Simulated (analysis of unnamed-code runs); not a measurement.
# Formation energy of H_i in Li₂O

An H interstitial, placed at a bond centre next to O (H_i) in Li₂O (Fm3̄m), in a supercell of 81 atoms, by PBEsol in GPAW. Formation energies are given with chemical potentials of the pure elements. The solid line is the lowest formation energy, dotted lines continue each charge state, and the slope is the charge.

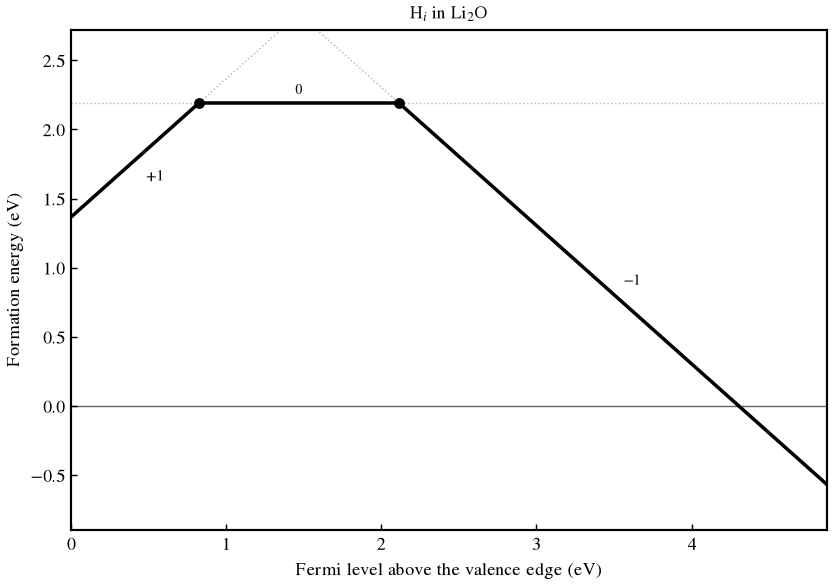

## Questions

1. Which charge state is the lowest with the Fermi level 1.9 eV above the valence edge, and what does the defect cost there?
2. Where is the level ε(0/−1)?

## Answers

1. 0, at 2.19 eV.
2. 2.11 eV above the valence edge, which is 2.76 eV below the conduction edge.

Where a line runs below zero the crystal would take up the defect until the Fermi level has moved. Charge states from +1 to −1 were run. Only this site was run; in some charge states another one may be lower. Charged states carry corrections for the periodic images and the potential's zero, of up to 0.27 eV. The gap of 4.87 eV is that of PBEsol, which is as a rule too small; with a hybrid functional levels can move by an eV or more too. H is taken from the pure element. If one of its compounds is more stable under these conditions, the defect costs more, by the same amount in every charge state.

Values given without a source come from calculations.

Wall times in the study that this comes from, which may hold more runs than are used here (GPAW, relaxation, PBEsol, Li54HO27, 82 atoms, cutoff 550 eV), all on 4 MPI ranks of Arm Neoverse V1, shared host:

| charge | wall time |
| --- | --- |
| -1 | 34 min |
| +1 | 12 min |
| 0 | 9.6 min |
